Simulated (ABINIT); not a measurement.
# BaThO3 (Pm-3m): zone-centre phonons, part 2 of 2

Aim: the zone-centre modes of BaThO3 (Pm-3m).

ABINIT 10.8.3; DFT LDA, scalar-relativistic, plane waves, PseudoDojo stringent norm-conserving pseudopotentials.

So far. Step 5 (Zone-centre response): The acoustic modes at Γ come out as far as 4.5 cm⁻¹ from zero, where they should vanish, a small numerical error; the Born charges miss their sum rule by 0.019 e, which is good. The lowest optical mode is imaginary, 137i cm⁻¹, an instability at this level and on this k mesh.

The database entry behind the starting cell is an old determination (1934), so it need not match the best structure at ambient conditions.

## Step 6: Zone-centre analysis

anaddb reads the merged derivatives, imposes the acoustic sum rule and charge neutrality, and adds the LO-TO term along chosen directions.

File anaddb.abi:

```
ddb_filepath "gamma_DDB"
output_file "anaddb.abo"
outdata_prefix "anaddb"
asr 1
chneut 1
enunit 2
eivec 1
nph1l 1
qph1l 0.0 0.0 0.0 1.0
dieflag 2
nph2l 3
qph2l 
    1.0 0.0 0.0 0.0
    0.0 0.0 1.0 0.0
    1.0 1.0 1.0 0.0
```

File mrgddb.in:

```
gamma_DDB
merged
2
dfpt_gammao_DS2_DDB
gso_DDB
```

Command:

```sh
$ mrgddb < mrgddb.in > mrgddb.log
$ OMP_NUM_THREADS=1 anaddb anaddb.abi > anaddb.log
```

anaddb.abo, the main output file:

```text
[banners, grids, parts of the stress and lines that vanish by symmetry left out]
-outvars_anaddb: echo values of input variables ----------------------

 Flags :
[...]
Dielectric Tensor and Effective Charges
[...]
Effective charge tensors after
[...]
Phonon wavevector (reduced coordinates) :  0.00000  0.00000  0.00000
 Phonon energies in Hartree :
[...]
Phonon energies in meV     :
- -1.696170E+01 -1.696170E+01 -1.696170E+01 -1.501450E+01 -1.501450E+01
- -1.501450E+01  0.000000E+00  0.000000E+00  0.000000E+00  1.499606E+01
-  1.499606E+01  1.499606E+01  6.506336E+01  6.506336E+01  6.506336E+01
 Phonon frequencies in cm-1    :
- -1.368053E+02 -1.368053E+02 -1.368053E+02 -1.211001E+02 -1.211001E+02
- -1.211001E+02  0.000000E+00  0.000000E+00  0.000000E+00  1.209514E+02
-  1.209514E+02  1.209514E+02  5.247714E+02  5.247714E+02  5.247714E+02
 Phonon frequencies in Thz     :
- -4.101321E+00 -4.101321E+00 -4.101321E+00 -3.630489E+00 -3.630489E+00
- -3.630489E+00  0.000000E+00  0.000000E+00  0.000000E+00  3.626032E+00
-  3.626032E+00  3.626032E+00  1.573225E+01  1.573225E+01  1.573225E+01
 Phonon energies in Kelvin  :
- -1.968324E+02 -1.968324E+02 -1.968324E+02 -1.742360E+02 -1.742360E+02
- -1.742360E+02  0.000000E+00  0.000000E+00  0.000000E+00  1.740221E+02
-  1.740221E+02  1.740221E+02  7.550289E+02  7.550289E+02  7.550289E+02
[...]
-  1  0.00000000E+00  0.00000000E+00 -1.01579686E-03
-     0.00000000E+00  0.00000000E+00  0.00000000E+00
-  2  0.00000000E+00  0.00000000E+00  8.58392480E-05
-     0.00000000E+00  0.00000000E+00  0.00000000E+00
-  3  0.00000000E+00  0.00000000E+00  3.77176291E-04
-     0.00000000E+00  0.00000000E+00  0.00000000E+00
-  4  0.00000000E+00  0.00000000E+00  3.54836771E-03
-     0.00000000E+00  0.00000000E+00  0.00000000E+00
-  5  0.00000000E+00  0.00000000E+00  3.54836771E-03
-     0.00000000E+00  0.00000000E+00  0.00000000E+00
[...]
-  1  0.00000000E+00 -1.01579686E-03  0.00000000E+00
-     0.00000000E+00  0.00000000E+00  0.00000000E+00
-  2  0.00000000E+00  8.58392479E-05  0.00000000E+00
-     0.00000000E+00  0.00000000E+00  0.00000000E+00
-  3 -1.27440016E-07  3.54836771E-03  0.00000000E+00
-     0.00000000E+00  0.00000000E+00  0.00000000E+00
-  4  0.00000000E+00  3.54836771E-03  0.00000000E+00
-     0.00000000E+00  0.00000000E+00  0.00000000E+00
-  5 -1.27440016E-07  3.77176291E-04  0.00000000E+00
-     0.00000000E+00  0.00000000E+00  0.00000000E+00
[...]
-  1  1.01579686E-03  0.00000000E+00  0.00000000E+00
-     0.00000000E+00  0.00000000E+00  0.00000000E+00
-  2 -8.58392479E-05  0.00000000E+00  0.00000000E+00
-     0.00000000E+00  0.00000000E+00  0.00000000E+00
-  3 -3.54836771E-03 -1.27440009E-07  0.00000000E+00
-     0.00000000E+00  0.00000000E+00  0.00000000E+00
-  4 -3.77176291E-04 -1.27440009E-07  0.00000000E+00
-     0.00000000E+00  0.00000000E+00  0.00000000E+00
[...]
Phonon at Gamma, with non-analyticity in the
[...]
Phonon energies in Hartree :
[...]
Phonon energies in meV     :
- -1.696170E+01 -1.696170E+01 -1.501450E+01 -1.501450E+01 -1.501450E+01
-  0.000000E+00  0.000000E+00  0.000000E+00  1.003998E+01  1.499606E+01
[...]
Phonon frequencies in cm-1    :
[...]
Phonon frequencies in Thz     :
[...]
Phonon energies in Kelvin  :
[...]
-  0.000000E+00  0.000000E+00  0.000000E+00  1.165091E+02  1.740221E+02
-  1.740221E+02  2.256889E+02  7.550289E+02  7.550289E+02  9.820447E+02
[...]
-  5  0.00000000E+00  0.00000000E+00  4.14050299E-03
-     0.00000000E+00  0.00000000E+00  0.00000000E+00
[...]
-  1  0.00000000E+00  0.00000000E+00  0.00000000E+00
-     0.00000000E+00  0.00000000E+00  0.00000000E+00
-  2  0.00000000E+00  0.00000000E+00  0.00000000E+00
-     0.00000000E+00  0.00000000E+00  0.00000000E+00
-  3  0.00000000E+00 -4.14050299E-03  0.00000000E+00
-     0.00000000E+00  0.00000000E+00  0.00000000E+00
-  4  0.00000000E+00  4.14050299E-03  0.00000000E+00
-     0.00000000E+00  0.00000000E+00  0.00000000E+00
-  5  0.00000000E+00  0.00000000E+00  0.00000000E+00
-     0.00000000E+00  0.00000000E+00  0.00000000E+00
[...]
Phonon at Gamma, with non-analyticity in the
[...]
Phonon energies in Hartree :
[...]
Phonon energies in meV     :
- -1.696170E+01 -1.696170E+01 -1.501450E+01 -1.501450E+01 -1.501450E+01
-  0.000000E+00  0.000000E+00  0.000000E+00  1.003998E+01  1.499606E+01
-  1.499606E+01  1.944836E+01  6.506336E+01  6.506336E+01  8.462606E+01
 Phonon frequencies in cm-1    :
- -1.368053E+02 -1.368053E+02 -1.211001E+02 -1.211001E+02 -1.211001E+02
[...]
Phonon frequencies in Thz     :
[...]
Phonon energies in Kelvin  :
[...]
Phonon at Gamma, with non-analyticity in the
[...]
Phonon energies in Hartree :
[...]
Phonon energies in meV     :
[...]
Phonon frequencies in cm-1    :
[...]
Phonon frequencies in Thz     :
[...]
Phonon energies in Kelvin  :
[...]
-  0.000000E+00  0.000000E+00  0.000000E+00  1.165091E+02  1.740221E+02
-  1.740221E+02  2.256889E+02  7.550289E+02  7.550289E+02  9.820447E+02
[...]
-  4 -4.57793069E-03 -1.48365318E-04 -7.71736239E-05
-     0.00000000E+00  0.00000000E+00  0.00000000E+00
-  5  2.25538942E-04  3.01148058E-03 -7.71736239E-05
-     0.00000000E+00  0.00000000E+00  0.00000000E+00
[...]
;  5 -3.54563546E-04 -3.22962154E-03 -3.54563546E-04
;     0.00000000E+00  0.00000000E+00  0.00000000E+00
-
```

Elapsed: 0.52 s, on 1 thread of Arm Neoverse V1, shared host.

Numbers from this step:

* highest mode moved by the LO-TO term: 682.6 cm⁻¹

No LO-TO term; unit eigenvectors of the mass-weighted matrix, from anaddb's displacements. Modes at Γ, with each element's share of the kinetic energy (negative means imaginary):

| mode | frequency (cm⁻¹) | symmetry | Ba % | Th % | O % |
| --- | --- | --- | --- | --- | --- |
| 1 | -136.8 | T1u | 26 | 0 | 74 |
| 2 | -136.8 | T1u | 26 | 0 | 74 |
| 3 | -136.8 | T1u | 26 | 0 | 74 |
| 4 | -121.1 | T2u | 0 | 0 | 100 |
| 5 | -121.1 | T2u | 0 | 0 | 100 |
| 6 | -121.1 | T2u | 0 | 0 | 100 |
| 7 | 0.0 | acoustic | 33 | 56 | 12 |
| 8 | 0.0 | acoustic | 33 | 56 | 12 |
| 9 | 0.0 | acoustic | 33 | 56 | 12 |
| 10 | 121.0 | T1u | 41 | 39 | 19 |
| 11 | 121.0 | T1u | 41 | 39 | 19 |
| 12 | 121.0 | T1u | 41 | 39 | 19 |
| 13 | 524.8 | T1u | 0 | 5 | 95 |
| 14 | 524.8 | T1u | 0 | 5 | 95 |
| 15 | 524.8 | T1u | 0 | 5 | 95 |

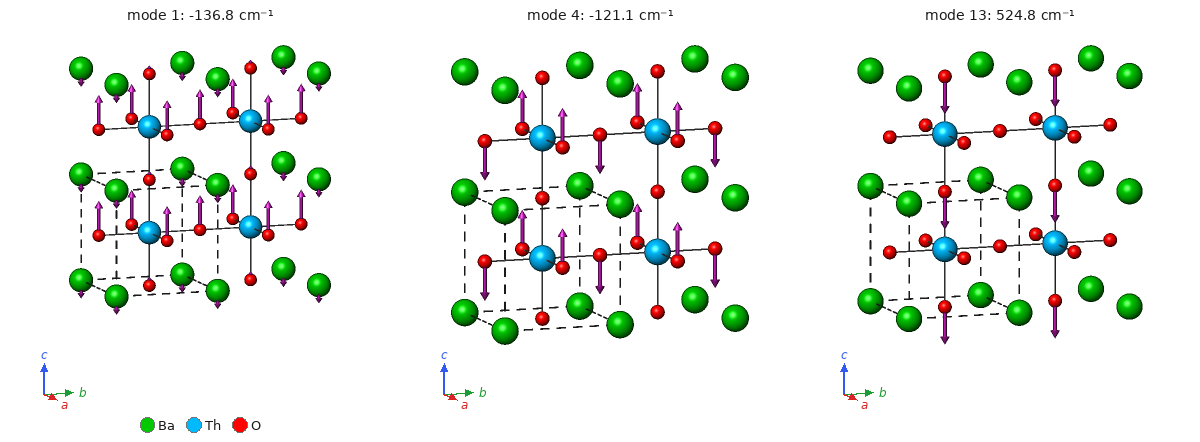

Displacement patterns of modes 1, 4 and 13 at Γ; arrows are exaggerated. 1×2×2 cells are drawn. Some periodic images of atoms are drawn too.

With imaginary modes the relaxed-ion tensors have no meaning and are not tabulated.

The rule moves no optical mode by more than 0.1 cm⁻¹.

## Step 7: Sum rules set otherwise (asr 0)

Without the rule the raw error of the acoustic modes shows.

anaddb.abi, as its differences from that of step 6:

```diff
@@ -3,4 +3,4 @@
 outdata_prefix "anaddb"
-asr 1
-chneut 1
+asr 0
+chneut 0
 enunit 2
```

mrgddb.in is that of step 6.

anaddb.abo, the main output file:

```text
[banners, grids, parts of the stress and lines that vanish by symmetry left out]
-outvars_anaddb: echo values of input variables ----------------------

 Flags :
[...]
Dielectric Tensor and Effective Charges
[...]
Effective charge tensors after
[...]
Phonon wavevector (reduced coordinates) :  0.00000  0.00000  0.00000
 Phonon energies in Hartree :
[...]
Phonon energies in meV     :
- -1.695739E+01 -1.695739E+01 -1.695739E+01 -1.500804E+01 -1.500804E+01
- -1.500804E+01  5.630944E-01  5.630944E-01  5.630944E-01  1.500412E+01
-  1.500412E+01  1.500412E+01  6.506707E+01  6.506707E+01  6.506707E+01
 Phonon frequencies in cm-1    :
- -1.367706E+02 -1.367706E+02 -1.367706E+02 -1.210480E+02 -1.210480E+02
- -1.210480E+02  4.541663E+00  4.541663E+00  4.541663E+00  1.210164E+02
-  1.210164E+02  1.210164E+02  5.248013E+02  5.248013E+02  5.248013E+02
 Phonon frequencies in Thz     :
- -4.100280E+00 -4.100280E+00 -4.100280E+00 -3.628927E+00 -3.628927E+00
- -3.628927E+00  1.361556E-01  1.361556E-01  1.361556E-01  3.627980E+00
-  3.627980E+00  3.627980E+00  1.573315E+01  1.573315E+01  1.573315E+01
 Phonon energies in Kelvin  :
- -1.967824E+02 -1.967824E+02 -1.967824E+02 -1.741610E+02 -1.741610E+02
- -1.741610E+02  6.534439E+00  6.534439E+00  6.534439E+00  1.741156E+02
-  1.741156E+02  1.741156E+02  7.550720E+02  7.550720E+02  7.550720E+02
[...]
-  1  0.00000000E+00  0.00000000E+00  1.01621511E-03
-     0.00000000E+00  0.00000000E+00  0.00000000E+00
-  2  0.00000000E+00  0.00000000E+00 -8.56426811E-05
-     0.00000000E+00  0.00000000E+00  0.00000000E+00
-  3  0.00000000E+00  0.00000000E+00 -3.76926094E-04
-     0.00000000E+00  0.00000000E+00  0.00000000E+00
-  4  0.00000000E+00  0.00000000E+00 -3.54790146E-03
-     0.00000000E+00  0.00000000E+00  0.00000000E+00
-  5  0.00000000E+00  0.00000000E+00 -3.54790146E-03
-     0.00000000E+00  0.00000000E+00  0.00000000E+00
[...]
-  1  0.00000000E+00 -1.01621511E-03  0.00000000E+00
-     0.00000000E+00  0.00000000E+00  0.00000000E+00
-  2  0.00000000E+00  8.56426811E-05  0.00000000E+00
-     0.00000000E+00  0.00000000E+00  0.00000000E+00
-  3  0.00000000E+00  3.54790146E-03  0.00000000E+00
-     0.00000000E+00  0.00000000E+00  0.00000000E+00
-  4  0.00000000E+00  3.54790146E-03  0.00000000E+00
-     0.00000000E+00  0.00000000E+00  0.00000000E+00
-  5  0.00000000E+00  3.76926094E-04  0.00000000E+00
-     0.00000000E+00  0.00000000E+00  0.00000000E+00
[...]
-  1  1.01621511E-03  0.00000000E+00  0.00000000E+00
-     0.00000000E+00  0.00000000E+00  0.00000000E+00
-  2 -8.56426811E-05  0.00000000E+00  0.00000000E+00
-     0.00000000E+00  0.00000000E+00  0.00000000E+00
-  3 -3.54790146E-03  0.00000000E+00  0.00000000E+00
-     0.00000000E+00  0.00000000E+00  0.00000000E+00
-  4 -3.76926094E-04  0.00000000E+00  0.00000000E+00
-     0.00000000E+00  0.00000000E+00  0.00000000E+00
[...]
Phonon at Gamma, with non-analyticity in the
[...]
Phonon energies in Hartree :
[...]
Phonon energies in meV     :
- -1.695739E+01 -1.695739E+01 -1.500804E+01 -1.500804E+01 -1.500804E+01
-  5.625069E-01  5.630944E-01  5.630944E-01  1.003151E+01  1.500412E+01
[...]
Phonon frequencies in cm-1    :
[...]
Phonon frequencies in Thz     :
[...]
Phonon energies in Kelvin  :
[...]
-  6.527622E+00  6.534439E+00  6.534439E+00  1.164108E+02  1.741156E+02
-  1.741156E+02  2.254162E+02  7.550720E+02  7.550720E+02  9.817323E+02
[...]
-  5  0.00000000E+00  0.00000000E+00  4.14050299E-03
-     0.00000000E+00  0.00000000E+00  0.00000000E+00
[...]
-  1  0.00000000E+00  0.00000000E+00  0.00000000E+00
-     0.00000000E+00  0.00000000E+00  0.00000000E+00
-  2  0.00000000E+00  0.00000000E+00  0.00000000E+00
-     0.00000000E+00  0.00000000E+00  0.00000000E+00
-  3  0.00000000E+00  4.14050299E-03  0.00000000E+00
-     0.00000000E+00  0.00000000E+00  0.00000000E+00
-  4  0.00000000E+00 -4.14050299E-03  0.00000000E+00
-     0.00000000E+00  0.00000000E+00  0.00000000E+00
-  5  0.00000000E+00  0.00000000E+00  0.00000000E+00
-     0.00000000E+00  0.00000000E+00  0.00000000E+00
[...]
Phonon at Gamma, with non-analyticity in the
[...]
Phonon energies in Hartree :
[...]
Phonon energies in meV     :
- -1.695739E+01 -1.695739E+01 -1.500804E+01 -1.500804E+01 -1.500804E+01
-  5.625069E-01  5.630944E-01  5.630944E-01  1.003151E+01  1.500412E+01
-  1.500412E+01  1.942486E+01  6.506707E+01  6.506707E+01  8.459915E+01
 Phonon frequencies in cm-1    :
- -1.367706E+02 -1.367706E+02 -1.210480E+02 -1.210480E+02 -1.210480E+02
[...]
Phonon frequencies in Thz     :
[...]
Phonon energies in Kelvin  :
[...]
Phonon at Gamma, with non-analyticity in the
[...]
Phonon energies in Hartree :
[...]
Phonon energies in meV     :
[...]
Phonon frequencies in cm-1    :
[...]
Phonon frequencies in Thz     :
[...]
Phonon energies in Kelvin  :
[...]
-  6.527622E+00  6.534439E+00  6.534439E+00  1.164108E+02  1.741156E+02
-  1.741156E+02  2.254162E+02  7.550720E+02  7.550720E+02  9.817323E+02
[...]
-  4 -4.57811686E-03 -1.48316303E-04 -7.72166269E-05
-     0.00000000E+00  0.00000000E+00  0.00000000E+00
-  5  2.25532930E-04  3.01068836E-03 -7.72166269E-05
-     0.00000000E+00  0.00000000E+00  0.00000000E+00
[...]
;  5 -3.53271985E-04 -3.22973881E-03 -3.53271985E-04
;     0.00000000E+00  0.00000000E+00  0.00000000E+00
-
```

It took 0.51 s on 1 thread.

Zone-centre frequencies as printed; negative means imaginary. Modes:

| mode | frequency (cm⁻¹) |
| --- | --- |
| 1 | -136.8 |
| 2 | -136.8 |
| 3 | -136.8 |
| 4 | -121 |
| 5 | -121 |
| 6 | -121 |
| 7 | 4.54 |
| 8 | 4.54 |
| 9 | 4.54 |
| 10 | 121 |
| 11 | 121 |
| 12 | 121 |
| 13 | 524.8 |
| 14 | 524.8 |
| 15 | 524.8 |

With imaginary modes the relaxed-ion tensors have no meaning and are not tabulated.

## Step 8: Summary of results

- volume per atom: 18.0 Å³
- highest optical zone-centre mode (no LO-TO term): 524.8 cm⁻¹
- lowest optical zone-centre mode: -136.8 cm⁻¹
- highest mode moved by the LO-TO term: 682.6 cm⁻¹
- mean high-frequency dielectric constant: 4.38
- largest Born charge in size (third of the trace): 5.05 e
- imaginary optical modes at the zone centre (no q mesh in this session): yes

**Reading.** At the LDA level the optical modes of BaThO3 (Pm-3m) at the zone centre (no LO-TO term) run from 137i to 525 cm⁻¹, so the structure is a saddle point, with 6 modes beyond 10i cm⁻¹ there. The base run is for a cell under -8.3 GPa. Along the directions run, the highest mode that the macroscopic field moves lies at 683 cm⁻¹. These are harmonic frequencies at zero temperature: anharmonic shifts and linewidths and thermal expansion are left out. Spin-orbit coupling is left out, which can matter for the heavy elements here. The published file for Ba has no f projectors, which tends to make oxide cells too large.

[Host names and launcher messages were left out of these logs when they were recorded.]

[Logs are printed without paths, hosts, clocks, repeated set-up lines and the standing remarks that a program may print on its own settings, such as how far it seeks lower states.]

[Hosts, paths, dates, database ids (printed as entryN), source tags and the programs' standing remarks are cut or masked in the printed files.]
